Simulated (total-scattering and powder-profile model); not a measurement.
# Pair distribution function of Bi₂Ru₂O₇

Bi₂Ru₂O₇ (space group Fd3̄m, No. 227), a = 10.281 Å (computed by DFT). The reduced pair distribution function G(r) below was computed from this structure for X-rays, with data up to Q = 27 Å⁻¹.

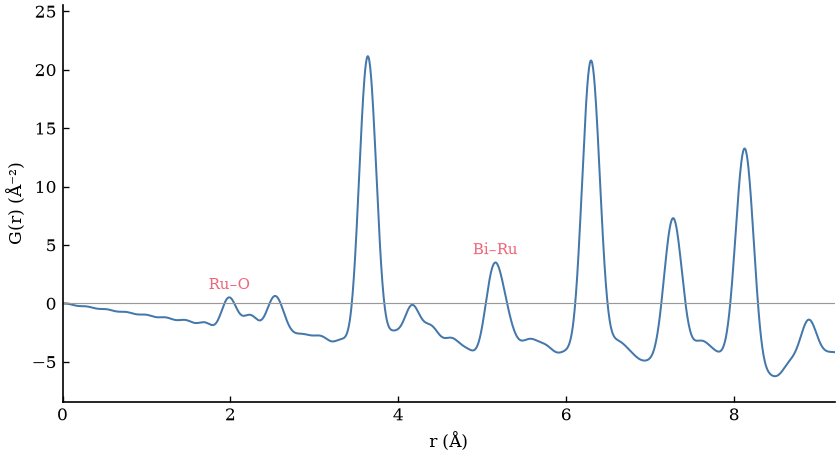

Ru–O pairs make the first peak, at 1.99 Å. In the structure Ru has six O neighbours at 1.99 Å. Bi–O pairs at 2.23 Å lie under the same peak or beside it. Next come Bi–O pairs at 2.53 Å. With X-rays a pair counts by the product of its electrons: Bi–Bi weighs 108 times as much as O–O. Below the first distance there are no pairs, so G(r) falls along −4πρ₀r, here with ρ₀ = 0.081 atoms/Å³; the ripples on that line and between the peaks come from the cut at Q = 27 Å⁻¹.
